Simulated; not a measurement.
**AlP (F-43m): how ε∞ follows the gap**

The empty bands of AlP (F-43m) are shifted up rigidly by Δ, and ε∞ is computed for each shift.

Cell: a, b, c = 3.854, 3.854, 3.854 Å (primitive vectors), 2 atoms.

Method: PBE, independent particles, k-mesh 8×8×8 with interpolation inside its cells, Gaussian parameter 0.1 eV.

Launch of the response step: `dft run input.yaml --threads 4 --pin off --max-ram 8192MiB --backend cpu --events-out ev --progress --plain --runs-dir out`. The series took 15 s in all, on 4 threads of Arm Neoverse V1, with other jobs on the host.

| Δ (eV) | ε∞ |
| --- | --- |
| 0.00 | ? |
| 0.40 | 8.132 |
| 0.80 | 7.643 |
| 1.20 | 7.218 |
| 1.60 | 6.847 |
| 2.00 | 6.518 |

With one effective transition at E₀ and fixed dipole strength, ε∞ − 1 = A/(E₀ + Δ), so 1/(ε∞ − 1) is linear in Δ.

Working, on the rows shown:

| x = Δ (eV) | y = 1/(ε∞ − 1) |
| --- | --- |
| 0.4 | 0.140213 |
| 0.8 | 0.150534 |
| 1.2 | 0.160823 |
| 1.6 | 0.171028 |
| 2 | 0.181225 |

Means: x̄ = 1.2, ȳ = 0.16076. Σ(x − x̄)(y − ȳ) = 0.04101, Σ(x − x̄)² = 1.6. Slope = 0.04101 / 1.6 = 0.02563; intercept = ȳ − slope · x̄ = 0.13001. Turned back into ε∞, the line misses the rows shown by at most 0.0024.

Fill in the last column of the withheld row.

At x = 0 the line gives y = 0.13001, that is 8.692. The run gave 8.702, so the extrapolation is off by 0.01, 0.5 % of the range in the table.

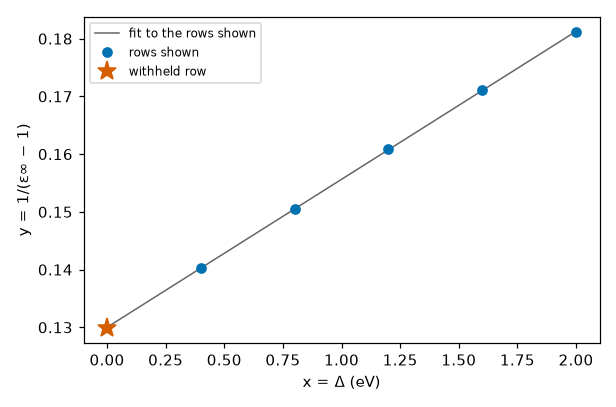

Refitted with all rows, the slope is 0.02569 and the intercept 0.12992. These give E₀ = intercept/slope = 5.1 eV, far above the least direct gap of 3.35 eV: most of the screening comes from transitions well over the edge. Over the first step ε∞ falls by 16 % per eV. The cell comes from an older database entry, whose edges can be off by a per cent or so. Excitons are left out and so are local fields; PBE gaps are as a rule too small.
